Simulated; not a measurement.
A structure file:

```cif
data_structure
_symmetry_space_group_name_H-M 'I 4/m m m'
_symmetry_Int_Tables_number 139
_cell_length_a 4.4290
_cell_length_b 4.4290
_cell_length_c 10.1300
_cell_angle_alpha 90.000
_cell_angle_beta 90.000
_cell_angle_gamma 90.000
_cell_volume 198.71
loop_
_atom_site_label
_atom_site_type_symbol
_atom_site_symmetry_multiplicity
_atom_site_Wyckoff_symbol
_atom_site_fract_x
_atom_site_fract_y
_atom_site_fract_z
_atom_site_occupancy
Sn1 Sn 4 e 0.00000 0.00000 0.37500 1
Pr1 Pr 2 a 0.00000 0.00000 0.00000 1
Ni1 Ni 4 d 0.00000 0.50000 0.25000 1
```

Give a crystallographic description of this input.

Answer. The formula is PrNi$_{2}$Sn$_{2}$. It takes space group I4/mmm (No. 139) on a body-centred tetragonal lattice. The arrangement is known as ThCr₂Si₂ type. It has 10 atoms to the cell (2 Pr, 4 Ni, 4 Sn). Counting contacts within bonding distance, the coordination numbers are Pr 16, Ni 8 and Sn 9.

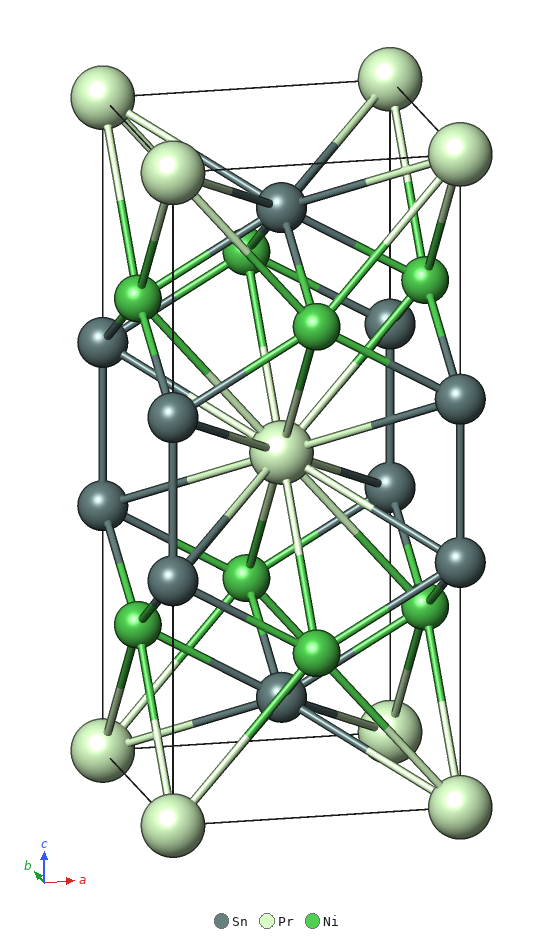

Drawn in the ball-and-stick manner and seen slightly off an axis. The lines enclose the conventional unit cell; boundary atoms appear with their images.

Starting structure: a structure as deposited in the Crystallography Open Database. Earlier steps of the study, as a rule a relaxation of our own, may have changed the cell and positions, so they can lie some per cent off the listed ones. It was set up as input for a calculation with the program.

Run time: the run behind this (5 atoms in its input) was stopped at its time limit after 75 s of wall time on 2 threads of Intel Xeon at 2.7 GHz, with a peak memory of 1.2 GiB. Launch command: `dft run input.yaml --threads 2 --pin off --max-ram 5120MiB --backend cpu --events-out ev --progress --plain --runs-dir out`. The host was shared with other jobs. The program was a development build.
